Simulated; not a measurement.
# Molecular dynamics of C$_{3}$H$_{6}$FNSi (part 1 of 2)

- system: C$_{3}$H$_{6}$FNSi
- method: UKS revPBE-d3bjatm/def2-SVP

The geometry comes from this level: PBE0-D4/def2-TZVP. Figures and captions count atoms from 1; the log counts them from 0 in places.

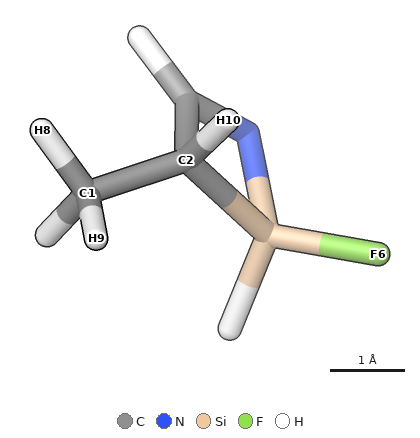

Fig. 1: The starting structure (stick view, seen at a tilt; atoms are numbered from 1 in the order of the input).

## The input
```yaml
crystal:
  periodic: [false, false, false]
  atoms:
    - {symbol: C, position_ang: [0.977250, -1.103434, -0.555722]}
    - {symbol: C, position_ang: [0.448774, 0.054292, 0.269664]}
    - {symbol: C, position_ang: [-0.764704, -0.212016, 1.151329]}
    - {symbol: N, position_ang: [-1.706601, 0.650831, 1.010328]}
    - {symbol: Si, position_ang: [-0.791141, 1.333236, -0.335224]}
    - {symbol: F, position_ang: [-0.419505, 2.878406, -0.233925]}
    - {symbol: H, position_ang: [0.201519, -1.528646, -1.197510]}
    - {symbol: H, position_ang: [1.356375, -1.908531, 0.080578]}
    - {symbol: H, position_ang: [1.797685, -0.780187, -1.199300]}
    - {symbol: H, position_ang: [1.243390, 0.505128, 0.873843]}
    - {symbol: H, position_ang: [-0.844665, -1.072121, 1.829736]}
    - {symbol: H, position_ang: [-1.421478, 1.127841, -1.659698]}
basis:
  gaussian: {orbitals: def2-SVP}
magnetization: {spin_polarized: true, initial_magnetization: 0}
hamiltonian: {xc: {name: revPBE}, dispersion: d3bjatm}
md: {timestep: 1 fs, n_steps: 30, ensemble: nvt_langevin, temperature: 700, initial_velocities: maxwell_boltzmann, friction: 0.01, seed: 744}
```

Run on 4 threads of Arm Neoverse V1, 23 GiB of memory available, shared host.

Command:
```bash
dft run in.yaml --threads 4 --pin off --events-out ev --progress --plain --max-ram 10444MiB
```

## What the program printed
```
Functional definition: revPBE
  name "revPBE"
  cite "Zhang & Yang, Phys. Rev. Lett. 80, 890 (1998) doi:10.1103/PhysRevLett.80.890"
  cite "Perdew, Burke & Ernzerhof, Phys. Rev. Lett. 77, 3865 (1996) doi:10.1103/PhysRevLett.77.3865"
  parameter kappa = 1.245
  parameter beta = 0.06672455060314922
  exchange = pbe_x(kappa = kappa, mu = beta*pi^2/3)
  correlation = pbe_c(beta = beta)
1338 factors; their error is unknown
mean field evaluation 1: about -15270.4794 eV, gradient 4.9e1 eV
mean field evaluation 2: about -15251.6231 eV, gradient 7.8e1 eV
mean field evaluation 4: about -15281.6979 eV, gradient 9.5e0 eV
mean field evaluation 8: about -15282.0976 eV, gradient 1.5e-1 eV
mean field evaluation 16: about -15282.0078 eV, gradient 4.7e-4 eV
mean field -15282.00783233 eV, -561.6034293213 hartree, gradient 4.0e-5 eV, S^2 0.000000; 0 other end points of the search recorded, 0 dependent functions left out
the calculation of the forces begins
reference -15282.00787524 eV, -561.6034308980 hartree; 27, 27 occupied and 91, 91 virtual orbitals, 1338 factors
md step     0: t =     0.00 fs  T =   641.7 K  F+E_penalty+E_count = -15282.68772343 eV  E_kin = 0.995302 eV  (33 SCF iters)
these checks for a lower state are left out or cut short: starts, cluster_reference, orbital_swaps, neighbouring_geometries, increment
1338 factors; their error is unknown
mean field -15281.99436355 eV, -561.6029343528 hartree, gradient 1.5e-5 eV, S^2 0.000000; 0 other end points of the search recorded, 0 dependent functions left out
the calculation of the forces begins
reference -15281.99440649 eV, -561.6029359306 hartree; 27, 27 occupied and 91, 91 virtual orbitals, 1338 factors
md step     1: t =     1.00 fs  T =   628.7 K  F+E_penalty+E_count = -15282.67234515 eV  E_kin = 0.975132 eV  (33 SCF iters, 3 dispersion substeps)
[... from here on the SCF iterations and repeated set-up lines of each step are left out, up to the last step ...]
md step     2: t =     2.00 fs  T =   579.4 K  F+E_penalty+E_count = -15282.55466064 eV  E_kin = 0.898662 eV  (34 SCF iters, 3 dispersion substeps)
md step     3: t =     3.00 fs  T =   517.8 K  F+E_penalty+E_count = -15282.42644647 eV  E_kin = 0.803214 eV  (35 SCF iters, 3 dispersion substeps)
md step     4: t =     4.00 fs  T =   475.6 K  F+E_penalty+E_count = -15282.34904762 eV  E_kin = 0.737745 eV  (35 SCF iters, 3 dispersion substeps)
md step     5: t =     5.00 fs  T =   484.4 K  F+E_penalty+E_count = -15282.31523528 eV  E_kin = 0.751336 eV  (34 SCF iters, 3 dispersion substeps)
md step     6: t =     6.00 fs  T =   477.8 K  F+E_penalty+E_count = -15282.27258737 eV  E_kin = 0.741160 eV  (34 SCF iters, 3 dispersion substeps)
md step     7: t =     7.00 fs  T =   419.4 K  F+E_penalty+E_count = -15282.17184885 eV  E_kin = 0.650567 eV  (34 SCF iters, 3 dispersion substeps)
md step     8: t =     8.00 fs  T =   301.3 K  F+E_penalty+E_count = -15282.04389865 eV  E_kin = 0.467278 eV  (34 SCF iters, 3 dispersion substeps)
md step     9: t =     9.00 fs  T =   297.9 K  F+E_penalty+E_count = -15282.02528550 eV  E_kin = 0.462085 eV  (34 SCF iters, 3 dispersion substeps)
md step    10: t =    10.00 fs  T =   346.4 K  F+E_penalty+E_count = -15282.12980778 eV  E_kin = 0.537321 eV  (34 SCF iters, 3 dispersion substeps)
md step    11: t =    11.00 fs  T =   383.6 K  F+E_penalty+E_count = -15282.21207060 eV  E_kin = 0.594963 eV  (35 SCF iters, 3 dispersion substeps)
md step    12: t =    12.00 fs  T =   387.6 K  F+E_penalty+E_count = -15282.19214810 eV  E_kin = 0.601248 eV  (35 SCF iters, 3 dispersion substeps)
md step    13: t =    13.00 fs  T =   380.1 K  F+E_penalty+E_count = -15282.13423386 eV  E_kin = 0.589566 eV  (35 SCF iters, 3 dispersion substeps)
md step    14: t =    14.00 fs  T =   371.1 K  F+E_penalty+E_count = -15282.11456418 eV  E_kin = 0.575596 eV  (35 SCF iters, 3 dispersion substeps)
md step    15: t =    15.00 fs  T =   417.7 K  F+E_penalty+E_count = -15282.14784590 eV  E_kin = 0.647920 eV  (36 SCF iters, 3 dispersion substeps)
md step    16: t =    16.00 fs  T =   458.3 K  F+E_penalty+E_count = -15282.20019687 eV  E_kin = 0.710940 eV  (35 SCF iters, 3 dispersion substeps)
md step    17: t =    17.00 fs  T =   491.8 K  F+E_penalty+E_count = -15282.22019881 eV  E_kin = 0.762780 eV  (35 SCF iters, 3 dispersion substeps)
md step    18: t =    18.00 fs  T =   524.2 K  F+E_penalty+E_count = -15282.15232776 eV  E_kin = 0.813113 eV  (35 SCF iters, 3 dispersion substeps)
md step    19: t =    19.00 fs  T =   459.0 K  F+E_penalty+E_count = -15282.05314045 eV  E_kin = 0.712032 eV  (35 SCF iters, 3 dispersion substeps)
md step    20: t =    20.00 fs  T =   472.5 K  F+E_penalty+E_count = -15282.05374820 eV  E_kin = 0.732921 eV  (35 SCF iters, 3 dispersion substeps)
md step    21: t =    21.00 fs  T =   509.2 K  F+E_penalty+E_count = -15282.15233581 eV  E_kin = 0.789789 eV  (35 SCF iters, 3 dispersion substeps)
md step    22: t =    22.00 fs  T =   551.2 K  F+E_penalty+E_count = -15282.21324572 eV  E_kin = 0.854931 eV  (33 SCF iters, 3 dispersion substeps)
md step    23: t =    23.00 fs  T =   537.8 K  F+E_penalty+E_count = -15282.17891302 eV  E_kin = 0.834129 eV  (34 SCF iters, 3 dispersion substeps)
md step    24: t =    24.00 fs  T =   541.0 K  F+E_penalty+E_count = -15282.13649130 eV  E_kin = 0.839133 eV  (34 SCF iters, 3 dispersion substeps)
md step    25: t =    25.00 fs  T =   539.9 K  F+E_penalty+E_count = -15282.14605246 eV  E_kin = 0.837392 eV  (35 SCF iters, 3 dispersion substeps)
md step    26: t =    26.00 fs  T =   598.4 K  F+E_penalty+E_count = -15282.19952870 eV  E_kin = 0.928236 eV  (35 SCF iters, 3 dispersion substeps)
md step    27: t =    27.00 fs  T =   598.6 K  F+E_penalty+E_count = -15282.25619137 eV  E_kin = 0.928449 eV  (33 SCF iters, 3 dispersion substeps)
md step    28: t =    28.00 fs  T =   621.1 K  F+E_penalty+E_count = -15282.24531448 eV  E_kin = 0.963369 eV  (33 SCF iters, 3 dispersion substeps)
md step    29: t =    29.00 fs  T =   537.0 K  F+E_penalty+E_count = -15282.09105305 eV  E_kin = 0.833000 eV  (33 SCF iters, 3 dispersion substeps)
these checks for a lower state are left out or cut short: starts, cluster_reference, orbital_swaps, neighbouring_geometries, increment
1338 factors; their error is unknown
mean field -15281.17163963 eV, -561.5726998063 hartree, gradient 1.7e-5 eV, S^2 0.000000; 0 other end points of the search recorded, 0 dependent functions left out
the calculation of the forces begins
reference -15281.17168084 eV, -561.5727013206 hartree; 27, 27 occupied and 91, 91 virtual orbitals, 1338 factors
1338 factors; their error is unknown
mean field evaluation 256: about -15235.8320 eV, gradient 9.1e1 eV
mean field -15281.17163963 eV, -561.5726998063 hartree, gradient 2.0e-5 eV, S^2 0.000000; 1 other end points of the search recorded, 0 dependent functions left out
the calculation of the forces begins
reference -15281.17168084 eV, -561.5727013206 hartree; 27, 27 occupied and 91, 91 virtual orbitals, 1338 factors
md step    30: t =    30.00 fs  T =   405.7 K  F+E_penalty+E_count = -15281.86867052 eV  E_kin = 0.629349 eV  (35 SCF iters, 3 dispersion substeps)
```

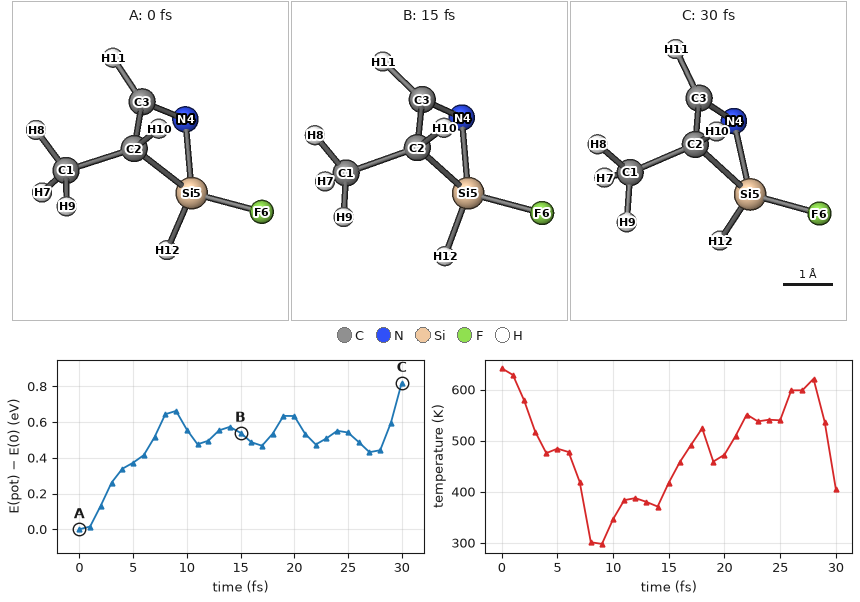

Fig. 2: Frames of the molecular dynamics (ball-and-stick, seen at a tilt) above the curves, on which the letters mark them. The trajectory kept here has 31 frames over 30 fs. The temperature starts at 642 K, ranges from 298 to 642 K and averages 516 K over the second half. The potential energy ends 0.819 eV above its first value. After an unweighted best fit of the last frame on the first, the root-mean-square displacement is 0.25 Å, and H9 has moved furthest (0.53 Å).

```
Total energy: -15281.86871173 eV, -561.5983167334 hartree
Atom 0 at     0.842689    -1.018061    -0.526324 Å, force     3.317594    -1.581011     1.057658 eV/Å
Atom 1 at     0.443272     0.058963     0.401543 Å, force     0.515186     0.794751    -0.939507 eV/Å
Atom 2 at    -0.752397    -0.276004     1.219874 Å, force    -0.862003     0.324067     0.865765 eV/Å
Atom 3 at    -1.777482     0.444792     0.886974 Å, force    -0.702593     0.824792     0.749392 eV/Å
Atom 4 at    -0.757320     1.325424    -0.357021 Å, force    -0.400887    -2.148460     1.640851 eV/Å
Atom 5 at    -0.331026     2.862302    -0.251852 Å, force     0.029574     1.384781    -0.005977 eV/Å
Atom 6 at     0.053773    -1.581472    -0.869255 Å, force    -2.852785    -2.083843    -0.343419 eV/Å
Atom 7 at     1.633429    -1.752833    -0.097684 Å, force    -0.962725     0.794472    -0.468540 eV/Å
Atom 8 at     1.180990    -0.743511    -1.498572 Å, force     1.256148     1.159947    -1.185346 eV/Å
Atom 9 at     1.307867     0.492256     0.879124 Å, force     0.736807     0.401414     0.801261 eV/Å
Atom 10 at    -0.833031    -1.052061     2.033316 Å, force     0.181056    -0.061645    -0.451447 eV/Å
Atom 11 at    -1.469671     0.934200    -1.530713 Å, force    -0.255372     0.190735    -1.720689 eV/Å
Dipole moment:     0.420408    -0.191200    -0.191236 e Å
```

## Trajectory as extended XYZ (Å, eV, eV/Å), 31 frames, from step=0 to step=30
```
12
Properties=species:S:1:pos:R:3:forces:R:3 step=0 time_fs=0.0 energy=-15282.68772 temperature=641.7
C     0.9772   -1.1034   -0.5557   -0.0108   0.1296   0.0694
C     0.4488    0.0543    0.2697    0.1044  -0.2600  -0.1409
C    -0.7647   -0.2120    1.1513    0.5519  -0.3852   0.0492
N    -1.7066    0.6508    1.0103   -1.4205   0.5207   0.5396
Si   -0.7911    1.3332   -0.3352   -0.1458  -0.8917  -0.6728
F    -0.4195    2.8784   -0.2339    0.4137   1.7478   0.1142
H     0.2015   -1.5286   -1.1975   -0.3885  -0.2226  -0.3275
H     1.3564   -1.9085    0.0806    0.2003  -0.4224   0.3162
H     1.7977   -0.7802   -1.1993    0.4311   0.1486  -0.3455
H     1.2434    0.5051    0.8738    0.4232   0.2498   0.3016
H    -0.8447   -1.0721    1.8297   -0.0131  -0.5381   0.3957
H    -1.4215    1.1278   -1.6597   -0.1457  -0.0765  -0.2994
12
Properties=species:S:1:pos:R:3:forces:R:3 step=1 time_fs=1.0 energy=-15282.67235 temperature=628.7
C     0.9754   -1.1026   -0.5512   -0.7120   0.2203  -1.3954
C     0.4474    0.0616    0.2751    1.2370   0.1059   0.1076
C    -0.7681   -0.2072    1.1459    0.6441  -0.6577   0.4312
N    -1.7179    0.6486    1.0120   -1.2995   0.5040   0.3138
Si   -0.7903    1.3263   -0.3334   -0.0855  -0.2582  -0.7895
F    -0.4120    2.8803   -0.2357    0.3280   1.4141   0.1555
H     0.1696   -1.5276   -1.2285    0.4640   0.1503   0.5396
H     1.3433   -1.8904    0.0909    0.3297  -0.8207   0.4853
H     1.7976   -0.8048   -1.2403   -0.0337   0.0780   0.2175
H     1.3050    0.5182    0.8618   -0.6323  -0.1819  -0.1682
H    -0.8391   -1.0808    1.8164   -0.0418  -0.3935   0.3194
H    -1.3756    1.1565   -1.6861   -0.1980  -0.1606  -0.2168
12
Properties=species:S:1:pos:R:3:forces:R:3 step=2 time_fs=2.0 energy=-15282.55466 temperature=579.4
C     0.9720   -1.1007   -0.5483   -0.9848   0.1216  -2.2418
C     0.4466    0.0683    0.2818    2.0566   0.3364   0.0779
C    -0.7699   -0.2031    1.1405    0.5345  -0.8765   0.8446
N    -1.7303    0.6477    1.0148   -1.0034   0.3740   0.0771
Si   -0.7894    1.3193   -0.3330   -0.0596   0.3508  -0.9257
F    -0.4047    2.8831   -0.2378    0.2342   1.0667   0.1877
H     0.1425   -1.5237   -1.2530    0.9657   0.3319   1.1134
H     1.3325   -1.8798    0.1089    0.3205  -0.8779   0.3718
H     1.7935   -0.8263   -1.2811   -0.3969   0.0363   0.7427
H     1.3576    0.5311    0.8460   -1.3794  -0.4478  -0.3795
H    -0.8346   -1.0922    1.8041   -0.0610  -0.1836   0.1975
H    -1.3276    1.1809   -1.7166   -0.2263  -0.2319  -0.0656
12
Properties=species:S:1:pos:R:3:forces:R:3 step=3 time_fs=3.0 energy=-15282.42645 temperature=517.8
C     0.9685   -1.0975   -0.5477   -1.0298  -0.2504  -2.3560
C     0.4476    0.0748    0.2894    2.5217   0.4587  -0.1204
C    -0.7696   -0.1992    1.1369    0.2792  -0.9378   1.1345
N    -1.7435    0.6476    1.0175   -0.5771   0.1457  -0.1342
Si   -0.7896    1.3128   -0.3336   -0.0198   0.8896  -1.0967
F    -0.3975    2.8860   -0.2402    0.1397   0.7458   0.2194
H     0.1254   -1.5171   -1.2650    1.1359   0.3745   1.3929
H     1.3238   -1.8796    0.1296    0.1934  -0.6018   0.0070
H     1.7805   -0.8478   -1.3170   -0.5118   0.0770   1.0822
H     1.3962    0.5422    0.8279   -1.8094  -0.5743  -0.4063
H    -0.8313   -1.1025    1.7908   -0.0774  -0.0260   0.1298
H    -1.2767    1.2050   -1.7512   -0.2445  -0.3011   0.1478
12
Properties=species:S:1:pos:R:3:forces:R:3 step=4 time_fs=4.0 energy=-15282.34905 temperature=475.6
C     0.9649   -1.0938   -0.5494   -0.9804  -0.7459  -1.8283
C     0.4516    0.0821    0.2974    2.6162   0.4130  -0.3830
C    -0.7688   -0.1965    1.1354   -0.0238  -0.8724   1.2985
N    -1.7573    0.6475    1.0195   -0.0776  -0.1472  -0.3077
Si   -0.7901    1.3061   -0.3345    0.0293   1.3893  -1.2744
F    -0.3905    2.8894   -0.2428    0.0436   0.4333   0.2503
H     0.1192   -1.5070   -1.2615    1.0184   0.2991   1.4089
H     1.3207   -1.8885    0.1479   -0.0026  -0.1255  -0.4779
H     1.7562   -0.8685   -1.3431   -0.3423   0.1966   1.1528
H     1.4171    0.5492    0.8105   -1.9292  -0.5745  -0.3089
H    -0.8280   -1.1130    1.7788   -0.0936   0.1093   0.0845
H    -1.2290    1.2296   -1.7852   -0.2578  -0.3751   0.3853
12
Properties=species:S:1:pos:R:3:forces:R:3 step=5 time_fs=5.0 energy=-15282.31524 temperature=484.4
C     0.9608   -1.0911   -0.5534   -0.8368  -1.1457  -0.7475
C     0.4584    0.0900    0.3060    2.3302   0.1998  -0.7115
C    -0.7686   -0.1960    1.1356   -0.2614  -0.7344   1.3457
N    -1.7708    0.6464    1.0208    0.4178  -0.4499  -0.4481
Si   -0.7903    1.2998   -0.3359    0.1007   1.8298  -1.3923
F    -0.3836    2.8936   -0.2449   -0.0563   0.1239   0.2725
H     0.1248   -1.4924   -1.2431    0.5602   0.0742   1.1485
H     1.3208   -1.9031    0.1637   -0.2030   0.3893  -0.9616
H     1.7222   -0.8891   -1.3595    0.0948   0.3752   0.9484
H     1.4205    0.5509    0.7955   -1.7427  -0.4524  -0.1069
H    -0.8219   -1.1255    1.7676   -0.1293   0.2355   0.0524
H    -1.1872    1.2513   -1.8151   -0.2740  -0.4453   0.6004
12
Properties=species:S:1:pos:R:3:forces:R:3 step=6 time_fs=6.0 energy=-15282.27259 temperature=477.8
C     0.9553   -1.0886   -0.5585   -0.5074  -1.2467   0.6692
C     0.4674    0.0978    0.3151    1.6066  -0.1658  -1.1409
C    -0.7682   -0.1971    1.1378   -0.4491  -0.5272   1.2746
N    -1.7837    0.6442    1.0214    0.8923  -0.7460  -0.5533
Si   -0.7907    1.2942   -0.3377    0.2157   2.1720  -1.3943
F    -0.3770    2.8980   -0.2465   -0.1541  -0.1535   0.2855
H     0.1389   -1.4748   -1.2134   -0.2995  -0.3116   0.5828
H     1.3201   -1.9162    0.1692   -0.3280   0.7365  -1.2502
H     1.6849   -0.9096   -1.3672    0.6990   0.5929   0.5074
H     1.4084    0.5480    0.7812   -1.1878  -0.1768   0.2342
H    -0.8141   -1.1390    1.7563   -0.1774   0.3325   0.0492
H    -1.1485    1.2680   -1.8378   -0.3104  -0.5063   0.7358
12
Properties=species:S:1:pos:R:3:forces:R:3 step=7 time_fs=7.0 energy=-15282.17185 temperature=419.4
C     0.9477   -1.0863   -0.5633    0.0792  -0.9774   2.0799
C     0.4770    0.1054    0.3239    0.3416  -0.7421  -1.7642
C    -0.7671   -0.1983    1.1414   -0.6096  -0.3250   1.1411
N    -1.7956    0.6404    1.0220    1.3241  -0.9791  -0.6496
Si   -0.7910    1.2896   -0.3402    0.3298   2.4117  -1.2747
F    -0.3708    2.9021   -0.2475   -0.2409  -0.3858   0.2879
H     0.1494   -1.4589   -1.1759   -1.4199  -0.7997  -0.2051
H     1.3169   -1.9204    0.1618   -0.3525   0.8286  -1.2743
H     1.6539   -0.9279   -1.3697    1.2292   0.7814   0.0041
H     1.3825    0.5405    0.7647   -0.1106   0.3381   0.8018
H    -0.8075   -1.1523    1.7442   -0.2152   0.4026   0.0690
H    -1.1168    1.2793   -1.8518   -0.3552  -0.5533   0.7842
12
Properties=species:S:1:pos:R:3:forces:R:3 step=8 time_fs=8.0 energy=-15282.04390 temperature=301.3
C     0.9399   -1.0849   -0.5664    0.7021  -0.4795   2.7895
C     0.4863    0.1107    0.3305   -1.2451  -1.3903  -2.4209
C    -0.7666   -0.1992    1.1459   -0.6979  -0.1230   0.9192
N    -1.8066    0.6351    1.0222    1.6790  -1.1126  -0.7417
Si   -0.7909    1.2865   -0.3431    0.4335   2.5481  -1.0503
F    -0.3655    2.9061   -0.2465   -0.3103  -0.5693   0.2825
H     0.1466   -1.4509   -1.1405   -2.2888  -1.1589  -0.8349
H     1.3129   -1.9154    0.1413   -0.2640   0.6601  -1.0379
H     1.6344   -0.9370   -1.3741    1.4009   0.8545  -0.2589
H     1.3527    0.5352    0.7549    1.2440   0.9727   1.4600
H    -0.8027   -1.1623    1.7300   -0.2492   0.3828   0.1516
H    -1.0926    1.2869   -1.8568   -0.4041  -0.5847   0.7418
12
Properties=species:S:1:pos:R:3:forces:R:3 step=9 time_fs=9.0 energy=-15282.02529 temperature=297.9
C     0.9332   -1.0853   -0.5676    0.8516   0.0333   2.2479
C     0.4944    0.1142    0.3349   -2.2389  -1.7525  -2.7122
C    -0.7668   -0.2004    1.1516   -0.7504   0.2517   0.5287
N    -1.8165    0.6299    1.0219    1.9868  -1.2107  -0.8027
Si   -0.7902    1.2847   -0.3458    0.5304   2.6055  -0.7365
F    -0.3604    2.9093   -0.2443   -0.3620  -0.6986   0.2730
H     0.1245   -1.4568   -1.1143   -2.2714  -1.1067  -0.8959
H     1.3111   -1.9044    0.1101   -0.0522   0.2410  -0.5657
H     1.6282   -0.9340   -1.3859    1.0760   0.7814  -0.0965
H     1.3356    0.5388    0.7616    1.9886   1.3038   1.7868
H    -0.7975   -1.1663    1.7107   -0.2991   0.1565   0.3681
H    -1.0743    1.2917   -1.8532   -0.4593  -0.6046   0.6050
12
Properties=species:S:1:pos:R:3:forces:R:3 step=10 time_fs=10.0 energy=-15282.12981 temperature=346.4
C     0.9282   -1.0866   -0.5682    0.2982   0.4302   0.8455
C     0.5003    0.1175    0.3377   -2.0708  -1.5804  -2.3926
C    -0.7678   -0.2018    1.1586   -0.7484   0.6398   0.0998
N    -1.8249    0.6246    1.0206    2.2090  -1.2761  -0.8250
Si   -0.7895    1.2836   -0.3489    0.6403   2.6291  -0.3405
F    -0.3553    2.9120   -0.2425   -0.4102  -0.8015   0.2591
H     0.0827   -1.4764   -1.0956   -1.3262  -0.6461  -0.4457
H     1.3141   -1.8893    0.0776    0.2405  -0.3418   0.0158
H     1.6333   -0.9227   -1.4021    0.4573   0.6108   0.3091
H     1.3399    0.5520    0.7844    1.5947   1.0515   1.5096
H    -0.7907   -1.1693    1.6933   -0.3571  -0.1041   0.5961
H    -1.0591    1.2918   -1.8426   -0.5272  -0.6115   0.3688
```

Time and hardware: the run behind this (12 atoms in its input) took 66 s on 4 threads of Arm Neoverse V1. The machine was shared, so the time is rough. The program was a development build.
